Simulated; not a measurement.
# Charge states of P_B in BP

P on a B site (P_B) in BP (F4̄3m), in a supercell of 54 atoms, by r²SCAN. Zero on the horizontal axis is the valence edge.

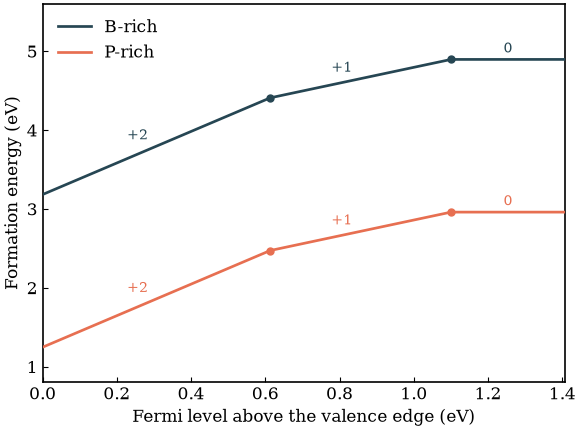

As the Fermi level rises through the gap, the lowest state goes +2 → +1 → 0. The transition levels are ε(+2/+1) = 0.61 eV and ε(+1/0) = 1.10 eV, counted from the valence edge. Going from B-rich to P-rich conditions lowers all formation energies by 1.94 eV and leaves the transition levels where they are. Each limit is set by that element alone; where another compound of these elements is stable, the true range is narrower. Charge states from +2 to −2 were run. In charge states −1 and −2 carriers would sit in a band of the host, so they are left out. Charged states carry corrections for the periodic images and the potential's zero, of up to 1.29 eV. The gap is 1.41 eV in r²SCAN, as a rule still less than the measured one.

Unless a measurement is named, the values are calculated.

Wall times in the study that this comes from, which may hold more runs than are used here, all on 4 threads of Arm Neoverse N1, shared host:

| run | level | formula | atoms | charge | k-mesh | cutoff | runs | wall time |
| --- | --- | --- | --- | --- | --- | --- | --- | --- |
| relaxation of atoms | r2SCAN | B13P14 | 54 | -2 to +2 | 2×2×2 | 500 eV | 3 | 3.6 to 5.7 min each |
| relaxation of atoms | r2SCAN, spin-polarised | B13P14 | 54 | -2 to +1 | 2×2×2 | 500 eV | 4 | 11 to 19 min each |
| relaxation of atoms | r2SCAN | BP | 2 | 0 | 6×6×6 | 500 eV | 1 | 1.9 s |
| SCF, from a saved state | r2SCAN | B13P14 | 54 | -2 to +2 | 2×2×2 | 500 eV | 8 | 38 to 68 s each |
| SCF and fields at the nuclei, from a saved state | r2SCAN, spin-polarised | B13P14 | 54 | -2 to +1 | 2×2×2 | 500 eV | 4 | 84 to 99 s each |
| SCF and bands | r2SCAN | BP | 2 | 0 | 6×6×6 | 500 eV | 1 | 3 s |
| place-levels (post-processing) | r2SCAN | B13P14 | 54 | 0 | – | – | 1 | 0.96 s |

Each time is that of one step. Some steps read the files of earlier runs, which need not all be listed here.
